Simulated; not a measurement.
# PbF2: one atom moved over a plane

The task, for PbF2: map the energy of atom 2 (F) over a plane.

Computed with an electronic-structure code (DFT r2SCAN, scalar-relativistic, plane waves, PAW, unless a step's input says otherwise).

## 1. Starting point

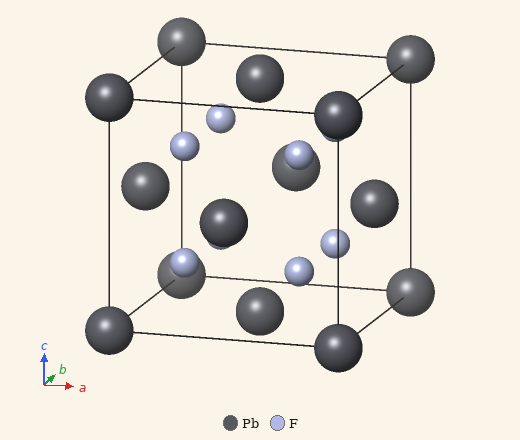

The starting structure, seen slightly off an axis (lead dark grey, fluorine light blue). Atoms on the faces are drawn again on the opposite ones. The cell drawn here is the conventional one.

Structure file:

```cif
data_structure
_symmetry_space_group_name_H-M 'P 1'
_symmetry_Int_Tables_number 1
_cell_length_a 4.2000
_cell_length_b 4.2000
_cell_length_c 4.2000
_cell_angle_alpha 60.000
_cell_angle_beta 60.000
_cell_angle_gamma 60.000
_cell_volume 52.39
loop_
_atom_site_label
_atom_site_type_symbol
_atom_site_fract_x
_atom_site_fract_y
_atom_site_fract_z
_atom_site_occupancy
Pb1 Pb 0.00000 0.00000 0.00000 1
F1 F 0.25000 0.25000 0.25000 1
F2 F 0.75000 0.75000 0.75000 1
```

The cell is taken as given, not relaxed at this level.

## 2. The reference cell

The reference gives a free energy of -13542.2369 eV, pressure -0.71 GPa, largest force 0.000 eV/Å and gap on the mesh 4.93 eV. It was computed beforehand with the settings of the runs below.

## 3. Setting up one atom moved over a plane

Atom 2 (F) is moved by p along (1.000, 0.000, 0.000) and q along (0.000, 1.000, 0.000) (Å), all else fixed; its images in the other cells move with it. Points alike by symmetry are run once.

## 4. p = -0.200, q = -0.200

input.yaml

```yaml
crystal:
  lattice:
    - [0.0, 2.96985, 2.96985]
    - [2.96985, 0.0, 2.96985]
    - [2.96985, 2.96985, 0.0]
  atoms:
    - { symbol: Pb, position: [0.0, 0.0, 0.0] }
    - { symbol: F, position: [0.25, 0.25, 0.1826565315] }
    - { symbol: F, position: [0.75, 0.75, 0.75] }
basis:
  ecutwfc: 500
kpoints:
  mp_grid: { grid: [8, 8, 8] }
hamiltonian:
  xc: r2scan
scf:
  occupations: { method: gaussian, width: 0.05 }
output:
  forces: true
  stress: true
  eigenvalues: true
```

Run with:

```console
> dft run input.yaml --threads 1 --pin off --max-ram 2560MiB --backend cpu --events-out ev --progress --plain --runs-dir out
```

Log, shortened:

```text
Warning: RAYON_NUM_THREADS=1 ignored (pool sized by the plan → 1); use --threads N
[...]
Pseudopotentials: kind: paw
Pseudopotential: Pb, paw, valence charge 14, recommended cutoff 500 eV (meta_gga), Pb.paw
Pseudopotential: F, paw, valence charge 7, recommended cutoff 500 eV (meta_gga), F.paw
Functional definition: r2SCAN
[...]
Crystal: 3 atoms, lattice volume = 52.388 Å³
Basis set: ecut = 500 eV, 1363 PW (Γ), exchange–correlation on 128×128×128 points (64 copies of the dense FFT grid, shifted against one another)
Bands: 18, of which v1, the nominal top of the filled ones, is band 14 counted from 1 (13 counted from 0)
Symmetry: 2 space group operations
Space group: Cm (ITA 8), of the structure as read, at distance tolerance 3.7e-5 Å
k-points: 150 of 512 (time reversal used)
[...]
SCF iter   1: F=—  HF=-13542.105177 eV  |F-HF|=—  |Δ(HF+E_count)|=         —  Δρ=9.35e-3  dr2=4.12e-2  dr2_τ=5.73e-2  ethr=1.77e-3  ⟨swp⟩=5.8  Hψ=13633  notcnv=0
[...]
SCF iter   7: F=-13542.135568 eV  HF=-13542.135568 eV  |F-HF|=5.59e-8  |Δ(HF+E_count)|=   2.17e-7  Δρ=1.27e-5  dr2=7.51e-8  dr2_τ=3.46e-9  ethr=3.57e-10  ⟨swp⟩=3.6  Hψ=12032  notcnv=0
[...]
SCF converged after 7 iterations
Free energy (F): -13542.135568 eV
[...]
E sigma→0 (E₀):  -13542.135568 eV
Fermi energy:    7.128459 eV
[...]
--- Forces (eV/Å), atoms counted from 1 ---
  atom   1  Pb    -0.16286278    -0.16286278    -0.13441896
  atom   2  F      0.53248309     0.53248309     0.20368228
  atom   3  F     -0.36961013    -0.36961013    -0.06926539
[...]
--- Stress (GPa, compression-positive) ---
        0.628404       0.550481       1.839443
        0.550481       0.628404       1.839443
        1.839443       1.839443       0.262691
  P = ⅓ Tr σ = 0.5065 GPa (5.065 kbar)
--- Band table (eV; the first three rows and the last of 150) ---
  k-point 0: bands = ["-17.8498", "-17.2279", "-10.3459", "-10.3440", "-10.3075", "-10.2789", "-10.2763", "0.0413", "1.8312", "1.8763", "1.9389", "2.2674", "2.5266", "2.5684", "11.5984", "11.8066", "12.4622", "15.1749"]
[...]
```

Wall time 17 s (1 thread of Oxide Virtual Turin-like (Zen 5), shared host); peak memory 0.66 GiB.

## 5. At p = -0.200, q = 0.000

input.yaml: that of step 4 with these lines changed.

```diff
@@ -7,3 +7,3 @@
     - { symbol: Pb, position: [0.0, 0.0, 0.0] }
-    - { symbol: F, position: [0.25, 0.25, 0.1826565315] }
+    - { symbol: F, position: [0.2836717343, 0.2163282657, 0.2163282657] }
     - { symbol: F, position: [0.75, 0.75, 0.75] }
```

Run with:

```console
> dft run input.yaml --threads 1 --pin off --max-ram 2560MiB --backend cpu --events-out ev --progress --plain --runs-dir out
```

Log, shortened:

```text
Warning: RAYON_NUM_THREADS=1 ignored (pool sized by the plan → 1); use --threads N
[...]
Pseudopotentials: kind: paw
Pseudopotential: Pb, paw, valence charge 14, recommended cutoff 500 eV (meta_gga), Pb.paw
Pseudopotential: F, paw, valence charge 7, recommended cutoff 500 eV (meta_gga), F.paw
Functional definition: r2SCAN
[...]
Crystal: 3 atoms, lattice volume = 52.388 Å³
Basis set: ecut = 500 eV, 1363 PW (Γ), exchange–correlation on 128×128×128 points (64 copies of the dense FFT grid, shifted against one another)
Bands: 18, of which v1, the nominal top of the filled ones, is band 14 counted from 1 (13 counted from 0)
Symmetry: 4 space group operations
Space group: Imm2 (ITA 44), of the structure as read, at distance tolerance 3.7e-5 Å
k-points: 95 of 512 (time reversal used)
[...]
SCF iter   1: F=—  HF=-13542.158359 eV  |F-HF|=—  |Δ(HF+E_count)|=         —  Δρ=9.35e-3  dr2=4.14e-2  dr2_τ=5.64e-2  ethr=1.77e-3  ⟨swp⟩=5.8  Hψ=8628  notcnv=0
[...]
SCF iter   7: F=-13542.187637 eV  HF=-13542.187637 eV  |F-HF|=7.02e-8  |Δ(HF+E_count)|=   9.27e-8  Δρ=1.40e-5  dr2=9.18e-8  dr2_τ=4.34e-9  ethr=3.57e-10  ⟨swp⟩=3.6  Hψ=7438  notcnv=0
[...]
SCF converged after 7 iterations
Free energy (F): -13542.187637 eV
[...]
E sigma→0 (E₀):  -13542.187637 eV
Fermi energy:    7.058907 eV
[...]
--- Forces (eV/Å), atoms counted from 1 ---
  atom   1  Pb    -0.13013590    -0.00000000     0.00000000
  atom   2  F      0.50452751    -0.00000000     0.00000000
  atom   3  F     -0.37439961     0.00000000    -0.00000000
[...]
--- Stress (GPa, compression-positive) ---
        0.173334       0.000000      -0.000000
        0.000000      -0.264331       1.647365
       -0.000000       1.647365      -0.264331
  P = ⅓ Tr σ = -0.1184 GPa (-1.184 kbar)
--- Band table (eV; the first three rows and the last of 95) ---
  k-point 0: bands = ["-17.8198", "-17.2236", "-10.3528", "-10.3393", "-10.3351", "-10.2951", "-10.2886", "0.0417", "1.8743", "1.9020", "1.9417", "2.2905", "2.5096", "2.5354", "11.6365", "11.8285", "12.2460", "15.2011"]
[...]
```

Wall time 10 s (1 thread of Oxide Virtual Turin-like (Zen 5), shared host); peak memory 0.59 GiB.

## 6. At p = -0.200, q = -0.100

input.yaml: that of step 5 with these lines changed.

```diff
@@ -7,3 +7,3 @@
     - { symbol: Pb, position: [0.0, 0.0, 0.0] }
-    - { symbol: F, position: [0.2836717343, 0.2163282657, 0.2163282657] }
+    - { symbol: F, position: [0.2668358671, 0.2331641329, 0.1994923986] }
     - { symbol: F, position: [0.75, 0.75, 0.75] }
```

Run with:

```console
> dft run input.yaml --threads 1 --pin off --max-ram 2560MiB --backend cpu --events-out ev --progress --plain --runs-dir out
```

Log, shortened:

```text
[...]
SCF converged after 7 iterations
Free energy (F): -13542.174843 eV
[...]
E sigma→0 (E₀):  -13542.174843 eV
Fermi energy:    7.097986 eV
[...]
--- Forces (eV/Å), atoms counted from 1 ---
  atom   1  Pb    -0.13817307    -0.07607162    -0.06293645
  atom   2  F      0.51144019     0.25738248     0.09791110
  atom   3  F     -0.37326652    -0.18130823    -0.03497498
[...]
--- Stress (GPa, compression-positive) ---
        0.285671       0.275133       0.879250
        0.275133      -0.038550       1.696201
        0.879250       1.696201      -0.134045
  P = ⅓ Tr σ = 0.0377 GPa (0.377 kbar)
--- Band table (eV; the first three rows and the last of 260) ---
  k-point 0: bands = ["-17.8271", "-17.2251", "-10.3508", "-10.3438", "-10.3246", "-10.2911", "-10.2860", "0.0415", "1.8653", "1.8962", "1.9402", "2.2846", "2.5035", "2.5522", "11.6228", "11.8228", "12.3045", "15.1945"]
[...]
```

It took 27 s on 1 thread of Oxide Virtual Turin-like (Zen 5), shared host; peak memory 0.75 GiB.

## 7. At p = -0.100, q = 0.000

input.yaml: that of step 6 with these lines changed.

```diff
@@ -7,3 +7,3 @@
     - { symbol: Pb, position: [0.0, 0.0, 0.0] }
-    - { symbol: F, position: [0.2668358671, 0.2331641329, 0.1994923986] }
+    - { symbol: F, position: [0.2668358671, 0.2331641329, 0.2331641329] }
     - { symbol: F, position: [0.75, 0.75, 0.75] }
```

Run with:

```console
> dft run input.yaml --threads 1 --pin off --max-ram 2560MiB --backend cpu --events-out ev --progress --plain --runs-dir out
```

Log, shortened:

```text
Warning: RAYON_NUM_THREADS=1 ignored (pool sized by the plan → 1); use --threads N
[...]
Pseudopotentials: kind: paw
Pseudopotential: Pb, paw, valence charge 14, recommended cutoff 500 eV (meta_gga), Pb.paw
Pseudopotential: F, paw, valence charge 7, recommended cutoff 500 eV (meta_gga), F.paw
Functional definition: r2SCAN
[...]
Crystal: 3 atoms, lattice volume = 52.388 Å³
Basis set: ecut = 500 eV, 1363 PW (Γ), exchange–correlation on 128×128×128 points (64 copies of the dense FFT grid, shifted against one another)
Bands: 18, of which v1, the nominal top of the filled ones, is band 14 counted from 1 (13 counted from 0)
Symmetry: 4 space group operations
Space group: Imm2 (ITA 44), of the structure as read, at distance tolerance 3.7e-5 Å
k-points: 95 of 512 (time reversal used)
[...]
SCF iter   1: F=—  HF=-13542.196304 eV  |F-HF|=—  |Δ(HF+E_count)|=         —  Δρ=9.37e-3  dr2=4.17e-2  dr2_τ=5.60e-2  ethr=1.77e-3  ⟨swp⟩=5.8  Hψ=8559  notcnv=0
[...]
SCF iter   7: F=-13542.224833 eV  HF=-13542.224833 eV  |F-HF|=2.53e-8  |Δ(HF+E_count)|=   1.05e-8  Δρ=8.71e-6  dr2=3.19e-8  dr2_τ=1.88e-9  ethr=3.57e-10  ⟨swp⟩=5.0  Hψ=6742  notcnv=0
[...]
SCF converged after 7 iterations
Free energy (F): -13542.224833 eV
[...]
E sigma→0 (E₀):  -13542.224833 eV
Fermi energy:    7.027673 eV
[...]
--- Forces (eV/Å), atoms counted from 1 ---
  atom   1  Pb    -0.06007630    -0.00000000     0.00000000
  atom   2  F      0.24365125    -0.00000000     0.00000000
  atom   3  F     -0.18358203     0.00000000    -0.00000000
[...]
--- Stress (GPa, compression-positive) ---
       -0.483859       0.000000      -0.000000
        0.000000      -0.596695       0.786531
       -0.000000       0.786531      -0.596695
  P = ⅓ Tr σ = -0.5591 GPa (-5.591 kbar)
--- Band table (eV; the first three rows and the last of 95) ---
  k-point 0: bands = ["-17.8009", "-17.2212", "-10.3530", "-10.3468", "-10.3437", "-10.3058", "-10.3046", "0.0352", "1.9160", "1.9239", "1.9367", "2.3618", "2.4554", "2.4981", "11.7215", "11.8449", "12.0254", "15.2225"]
[...]
```

It took 12 s on 1 thread of Oxide Virtual Turin-like (Zen 5), shared host; peak memory 0.6 GiB.

## 8. At p = -0.100, q = -0.100

input.yaml: that of step 7 with these lines changed.

```diff
@@ -7,3 +7,3 @@
     - { symbol: Pb, position: [0.0, 0.0, 0.0] }
-    - { symbol: F, position: [0.2668358671, 0.2331641329, 0.2331641329] }
+    - { symbol: F, position: [0.25, 0.25, 0.2163282657] }
     - { symbol: F, position: [0.75, 0.75, 0.75] }
```

Run with:

```console
> dft run input.yaml --threads 1 --pin off --max-ram 2560MiB --backend cpu --events-out ev --progress --plain --runs-dir out
```

Log, shortened:

```text
[...]
SCF converged after 7 iterations
Free energy (F): -13542.212553 eV
[...]
E sigma→0 (E₀):  -13542.212553 eV
Fermi energy:    7.067066 eV
[...]
--- Forces (eV/Å), atoms counted from 1 ---
  atom   1  Pb    -0.06400291    -0.06400291    -0.02946795
  atom   2  F      0.24705948     0.24705948     0.04713081
  atom   3  F     -0.18304652    -0.18304652    -0.01765467
[...]
--- Stress (GPa, compression-positive) ---
       -0.373960       0.137832       0.810119
        0.137832      -0.373960       0.810119
        0.810119       0.810119      -0.482465
  P = ⅓ Tr σ = -0.4101 GPa (-4.101 kbar)
--- Band table (eV; the first three rows and the last of 150) ---
  k-point 0: bands = ["-17.8071", "-17.2224", "-10.3516", "-10.3491", "-10.3363", "-10.3016", "-10.3011", "0.0367", "1.9055", "1.9177", "1.9371", "2.3365", "2.4599", "2.5231", "11.6811", "11.8392", "12.1112", "15.2155"]
[...]
```

Wall time 14 s (1 thread of Oxide Virtual Turin-like (Zen 5), shared host); peak memory 0.66 GiB.

## 9. Results of the scan

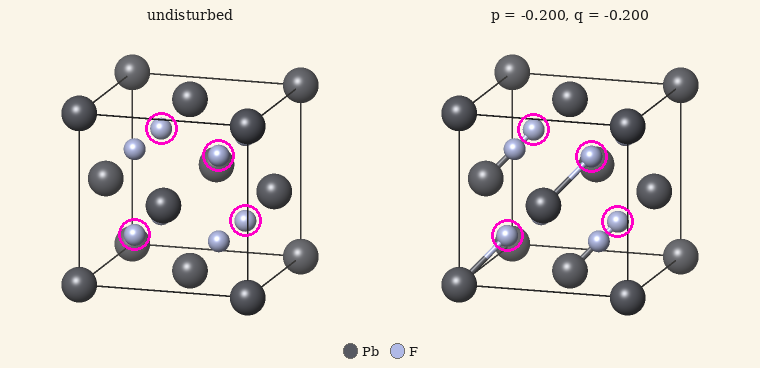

The undisturbed cell and the costliest point of the scan, at one scale, with neighbouring cells. Atom 2 and its images are ringed.

Energy above the undisturbed cell in eV/cell; points alike by symmetry are filled in, and a dash was not computed:

```
 p \ q  -0.200  -0.100  0.000  0.100  0.200
-0.200   0.101   0.062  0.049  0.062  0.101
-0.100   0.062   0.024  0.012  0.024  0.062
 0.000   0.049   0.012  0.000  0.012  0.049
 0.100   0.062   0.024  0.012  0.024  0.062
 0.200   0.101   0.062  0.049  0.062  0.101
```

Pressure in GPa:

| p \ q | -0.200 | -0.100 | 0.000 | 0.100 | 0.200 |
| --- | --- | --- | --- | --- | --- |
| -0.200 | 0.5 | 0.0 | -0.1 | 0.0 | 0.5 |
| -0.100 | 0.0 | -0.4 | -0.6 | -0.4 | 0.0 |
| 0.000 | -0.1 | -0.6 | -0.7 | -0.6 | -0.1 |
| 0.100 | 0.0 | -0.4 | -0.6 | -0.4 | 0.0 |
| 0.200 | 0.5 | 0.0 | -0.1 | 0.0 | 0.5 |

Gap on the mesh in eV:

| p \ q | -0.200 | -0.100 | 0.000 | 0.100 | 0.200 |
| --- | --- | --- | --- | --- | --- |
| -0.200 | 4.52 | 4.65 | 4.76 | 4.65 | 4.52 |
| -0.100 | 4.65 | 4.79 | 4.89 | 4.79 | 4.65 |
| 0.000 | 4.76 | 4.89 | 4.93 | 4.89 | 4.76 |
| 0.100 | 4.65 | 4.79 | 4.89 | 4.79 | 4.65 |
| 0.200 | 4.52 | 4.65 | 4.76 | 4.65 | 4.52 |

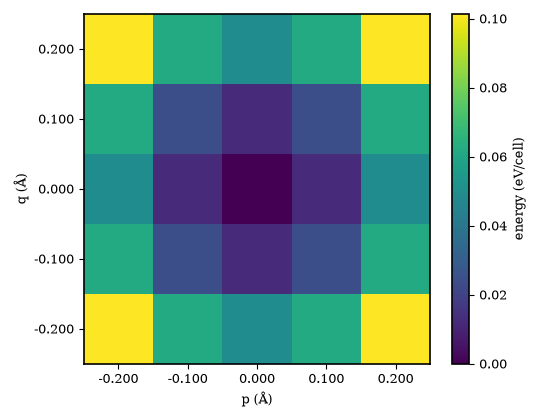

The energy map; blank cells were not computed.

## 10. What came out

| quantity | value |
| --- | --- |
| highest point | 0.101 eV/cell at (p, q) = (-0.200, -0.200) |
| lowest point away from the origin | 0.012 eV/cell at (-0.100, 0.000) |

In words: No computed point lies below the origin. Read as harmonic, the points at ±0.100 Å give force constants of 2.42 eV/Å² along p and 2.42 eV/Å² along q, so the site is nearly isotropic in this plane. The gap on the mesh runs from 4.52 to 4.93 eV over the map. These runs have no spin-orbit coupling; with Pb it would split and shift bands.

These are semilocal Kohn-Sham gaps, which aren't the measured quantity. Such gaps usually fall short of the measured ones; spin-orbit coupling, left out here, narrows gaps with Pb, so the two errors partly cancel.
